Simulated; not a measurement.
Single-point calculation of Li2MnO2

Li2MnO2 (P-3m1, 5 atoms in the cell), computed with DFT PBE, scalar-relativistic, plane waves, PAW, spin-polarised.

The structure derives from an entry of the Crystallography Open Database. Figures and captions count atoms from 1; the log counts them from 0 in places.

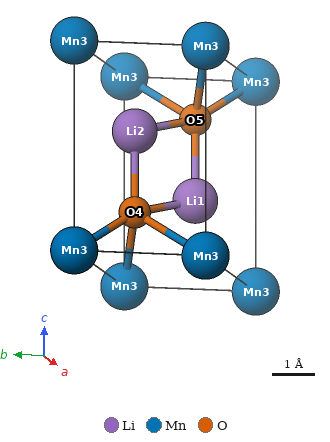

The structure as given in the input (ball-and-stick view of the cell of the calculation, seen at an oblique angle; atoms are numbered from 1 in the order of the input). Near neighbours in the crystal (not all of them lie inside the picture): Li has 4 O at 1.96 to 2.05 Å; Mn has 6 O at 2.26 Å; O has 4 Li at 1.96 to 2.05 Å and 3 Mn at 2.26 Å.

Input
```yaml
crystal:
  lattice:
    - [3.2031082153, 0.0, 0.0]
    - [-1.6015541077, 2.7739730855, 0.0]
    - [0.0, 0.0, 5.3001110527]
  atoms:
    - { symbol: Li, position: [0.6666666667, 0.3333333333, 0.366680183] }
    - { symbol: Li, position: [0.3333333333, 0.6666666667, 0.633319817] }
    - { symbol: Mn, position: [0.0, 0.0, 0.0], spin: 4.6 }
    - { symbol: O, position: [0.3333333333, 0.6666666667, 0.2465940386], spin: 0.15 }
    - { symbol: O, position: [0.6666666667, 0.3333333333, 0.7534059614], spin: 0.15 }
basis:
  ecutwfc: 420
kpoints:
  mp_grid: { grid: [12, 12, 6] }
  band_path: { path: [VBM, CBM], npoints: 2 }
hamiltonian:
  xc: pbe
scf:
  occupations: { method: gaussian, width: 0.02 }
output:
  forces: false
  stress: false
  eigenvalues: true
  populations: true
magnetization:
  spin_polarized: true
checkpoint:
  read: start.run
  write: ck
  compress: false
  write_wavefunctions: false
  write_every: 100000
```

Run as:
```bash
dft run input.yaml --threads 1 --pin off --max-ram 2560MiB --backend cpu --events-out ev --progress --plain --runs-dir out
```

Log
```
Warning: checkpoint.read: basis.xc_grid differs: saved 2, current 1 (points along each axis for each point of the dense box; where the key is left out runs that use forces, runs that use the stress, dielectric runs by a finite field, finite-displacement phonons, runs of phonons.displacement_patterns under a GGA or a meta-GGA, phonons by method: dfpt, dielectric runs by the response, runs on support functions, runs on PAW files under a meta-GGA or a hybrid on one, runs at kind: all_electron or under a hybrid on a GGA, runs under a text's formulas of a gradient, and runs on PAW files that evaluate rPW86 or Becke's exchange or LYP's correlation can take a finer level, which can go by the root key accuracy; a number is taken as typed: the saved number, typed, holds this deck to the state's level, where the deck is accepted there); the SCF iterates at this deck's level from the saved density; a trajectory continued from that state goes on on another energy surface; basis.xc_grid: 2, typed and accepted, keeps it on the saved one
Engine: dft, x86_64-unknown-linux-gnu
Pseudopotentials: kind: paw
Pseudopotential: Li, paw, valence charge 3, recommended cutoff 420 eV (normal), Li.paw
Pseudopotential: Mn, paw, valence charge 15, recommended cutoff 420 eV (normal), Mn.paw
Pseudopotential: O, paw, valence charge 6, recommended cutoff 420 eV (normal), O.paw
Functional definition: PBE
  parameter kappa = 0.804
  parameter beta = 0.06672455060314922
  exchange = pbe_x(kappa = kappa, mu = beta*pi^2/3)
  correlation = pbe_c(beta = beta)
Crystal: 5 atoms, lattice volume = 47.093 Å³
Basis set: ecut = 420 eV, 941 PW (Γ)
Bands: 24, of which v1, the nominal top of the filled ones, is band 17 counted from 1 (16 counted from 0)
Symmetry: 12 space group operations
Space group: P-3m1 (ITA 164), of the structure as read, at distance tolerance 3.6e-5 Å
Magnetic group: BNS 164.85 (UNI 1315), of the structure as read, at distance tolerance 3.6e-5 Å
k-points: 100 of 864
Non-local potential: Li, projectors of the file, l = 0: 3, l = 1: 2, l = 2: 1
Non-local potential: Mn, projectors of the file, l = 0: 3, l = 1: 2, l = 2: 3, l = 3: 1
Non-local potential: O, projectors of the file, l = 0: 2, l = 1: 2, l = 2: 1
PAW form: soft (Blöchl's): semilocal exchange-correlation on the pseudo side does not see the compensation charge
PAW one-centre angular grid: Li, 110 points (default); XC on 64 Gauss nodes
PAW one-centre angular grid: Mn, 590 points (default); XC on 64 Gauss nodes
PAW one-centre angular grid: O, 110 points (default); XC on 64 Gauss nodes
Initial density: read from a saved state, or passed on in memory by an earlier SCF of this step, an earlier step, the calling program or the single point that the run made first
Starting moments: Σ|m| = 4.9 μB on 3 of 5 sites; this step starts from the density that it was given
Initial wavefunctions: pseudopotential atomic-orbital guess
Functional: x = pbe(κ = 0.804, μ = 0.2195149727645171), c = pbe(β = 0.06672455060314922)
iter 1 solved again at ethr=1.27e-8 eV; its pass at ethr=3.10e-3 eV (dr2=4.18e-6 eV) is discarded
SCF iter   1: F=—  HF=-5446.091281 eV  |F-HF|=—  |Δ(HF+E_count)|=         —  Δρ=4.09e-6 (↑4.09e-6 ↓3.12e-6)  dr2=6.05e-9  dr2_m=1.34e-10  M=5.000 μB ∫|m|=5.001 μB  β_m=0.30  ethr=1.27e-8  ⟨swp⟩=3.0  Hψ=32627  notcnv=0
preconditioner: auto → Resta (q_TF=auto, 2.571 Å⁻¹)  ε∞=5.1  [insulator: Δε(μ)=1.201 eV  Ē_g=12.272 eV  σ=0.020 eV  W_gap=1.00  n_scr=22 (ndim 8)  ℏωp=24.8 eV  f_vac=0.019  D(μ)=0.00/eV (n_scr^D=0)  ε∞_Penn≈5.1]
spin=Collinear: Resta preconditioning applied to the charge; magnetization (m = ρ↑ − ρ↓) channel mixes plain (no charge-response kernel on spin).
SCF iter   2: F=-5446.091281 eV  HF=-5446.091281 eV  |F-HF|=1.54e-8  |Δ(HF+E_count)|=   1.30e-8  Δρ=3.03e-6 (↑3.03e-6 ↓2.31e-6)  dr2=3.37e-9  dr2_m=7.46e-11  M=5.000 μB ∫|m|=5.001 μB  ethr=1.83e-11  ⟨swp⟩=3.7  Hψ=12211  notcnv=0
SCF 1 converged in 2 iterations: F = -5446.091281 eV  dr2 = 3.37e-9
  greatest PAW one-centre occupation: 1.004 electrons in one spin orbital (limit 2), on the Mn atom at site 2 (counted from 0), in its partial waves of l = 1
NSCF: frozen V_eff on 34 k-points
NSCF: frozen V_eff on 34 k-points
NSCF: frozen V_eff on 34 k-points
NSCF: frozen V_eff on 34 k-points
NSCF: frozen V_eff on 34 k-points
NSCF: frozen V_eff on 2 k-points
NSCF: frozen V_eff on 32 k-points
NSCF: frozen V_eff on 7 k-points
NSCF: frozen V_eff on 7 k-points
NSCF: frozen V_eff on 7 k-points
NSCF: frozen V_eff on 3 k-points
SCF converged after 2 iterations
Magnetization: 5.0000 μB (19.0000 up, 14.0000 down)
Absolute magnetization: 5.0008 μB (∫|ρ↑−ρ↓|, with the PAW one-centre terms)
Spin contamination: 0.0045 ħ² per cell (⟨S²⟩ above its minimum at these occupations)
Per-site moments (μB) at R_I (Å): [(0.00593347490689535, 0.8067577672461204), (0.005933474906895211, 0.8067577672461205), (4.184921080894277, 0.9341238170452804), (0.14001791858679308, 0.8067577672461204), (0.14001791858679294, 0.8067577672461205)]
Free energy (F): -5446.091281 eV
Harris-Foulkes:  -5446.091281 eV  (|F-HF|=1.54e-8)
Internal energy: -5446.091281 eV  (E = F + TS)
E sigma→0 (E₀):  -5446.091281 eV
Fermi energy:    9.100335 eV
--- Per-component energies (eV) ---
  E_band       = -465.779644
  E_kinetic    = 696.277139
  E_local      = -3327.595251  (includes V_loc(G=0)·N_el)
  E_nonlocal   = 285.127972
  E_hartree    = 1324.399992
  E_xc         = -281.897114
  E_vxc        = -360.298068  (∫ρ·V_xc dr)
  E_paw        = -1666.649350  (= ΣΔE_a)
  E_vpaw       = -408.096672  (= ΣTr[D̂ρ^β])
  E_aug_tail   = 0.004942  (compensation charges beyond the density's cutoff)
  E_ewald      = -2475.759610
  E_smearing   = -0.000000  (= −TS)
  E_closure    = 0.000000  (closes the sum)
  Σ components = -5446.091281   (vs F -5446.091281, Δ=0.00e0)
--- Band table (eV; the first three rows and the last of 200) ---
  k-point 0 ↑: bands = ["-72.3480", "-41.1272", "-41.0985", "-41.0985", "-36.5104", "-36.3542", "-9.9705", "-9.3915", "2.1733", "4.2052", "4.2052", "5.9546", "5.9546", "5.9730", "6.4626", "6.4626", "6.6742", "8.2814", "8.2814", "10.0549", "14.0472", "15.8598", "19.7201", "19.7201"]
  k-point 1 ↑: bands = ["-72.3480", "-41.1272", "-41.0985", "-41.0985", "-36.5102", "-36.3544", "-9.9526", "-9.4162", "2.3292", "4.2255", "4.2255", "5.5991", "5.9040", "5.9040", "6.4603", "6.4603", "6.7459", "8.3229", "8.3229", "10.3604", "13.7642", "15.8444", "19.6670", "19.6670"]
  k-point 2 ↑: bands = ["-72.3480", "-41.1273", "-41.0985", "-41.0985", "-36.5096", "-36.3549", "-9.9110", "-9.4710", "2.7360", "4.2690", "4.2690", "4.8817", "5.8034", "5.8034", "6.4556", "6.4556", "6.8151", "8.4026", "8.4026", "11.0333", "13.1460", "15.7489", "19.5703", "19.5703"]
  k-point 99 ↓: bands = ["-67.4561", "-36.4202", "-36.4202", "-36.3294", "-36.3294", "-36.3244", "-9.1031", "-9.1031", "3.8580", "3.8915", "4.0325", "4.0325", "5.1627", "5.1627", "10.8698", "10.8698", "11.0758", "12.1200", "12.1200", "14.6005", "16.1602", "16.1602", "17.6200", "19.9945"]
--- Löwdin populations: 5 sites ---
  site symbol       q [e]    m [muB]
     0     Li      2.2881     0.0089
     1     Li      2.2881     0.0089
     2     Mn     13.8350     4.6052
     3      O      7.1554     0.1787
     4      O      7.1554     0.1787
  spilling = 0.008422 (of n_electrons = 33.000000)
```

File populations.tsv
```
# site	symbol	l	j	q_up	q_dn
# orbitals = lowdin
# n_electrons = 33.000000
# spilling = 0.008422
0	Li	0_1S	-	0.967932	0.967070
0	Li	0_2S	-	0.180591	0.172520
1	Li	0_1S	-	0.967932	0.967070
1	Li	0_2S	-	0.180591	0.172520
2	Mn	0_3S	-	0.998753	0.998797
2	Mn	0_4S	-	0.242622	0.206237
2	Mn	1_3P	-	2.997560	2.996789
2	Mn	2_3D	-	4.981143	0.413079
3	O	0_2S	-	0.922792	0.901826
3	O	1_2P	-	2.744274	2.586540
4	O	0_2S	-	0.922792	0.901826
4	O	1_2P	-	2.744274	2.586540
```

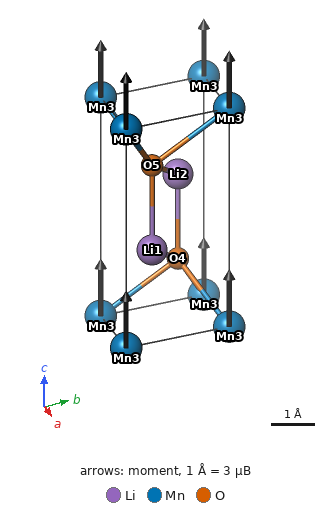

Magnetic moments of the sites as black arrows (ball-and-stick view of the cell of the calculation, seen slightly off an axis; atoms are numbered from 1 in the order of the input); small moments hardly show. The run is collinear, so the axis drawn is arbitrary. Site moments: Mn3 (4.18 μB); O4, O5 (0.14 μB). They are counted near the atoms and needn't add up to the moment of the cell.

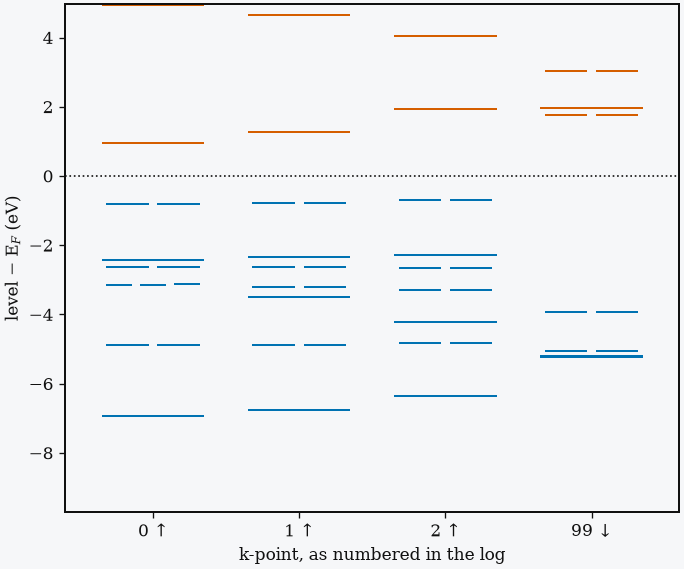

Kohn–Sham levels near the Fermi level (dotted) at the few k-points that the log prints; levels within 0.02 eV of each other stand side by side. Among these points the highest filled and lowest empty levels are 1.65 eV apart; the gap on the full mesh, 1.20 eV, has an edge at a point that isn't printed.

Summary

```csv
quantity,value
outcome,converged
space group (tolerance 0.01 Å),P-3m1 (164)
electrons treated,33
free energy,−5446.0913 eV
Fermi energy,9.100 eV
gap on the k-point mesh,1.20 eV
gap on the band path,1.20 eV
net moment of the cell,5.00 μB
integrated absolute moment,5.00 μB
hardware,"1 thread of Intel Xeon @ 2.50GHz (Skylake/Cascade Lake), 189 GiB of memory available, shared host"
wall time,45 s
peak memory,0.45 GiB
```

Remarks

The program warns: the state was not tested for a lower one. Semilocal DFT without U tends to delocalise the d electrons of such compounds and to underestimate the gap.
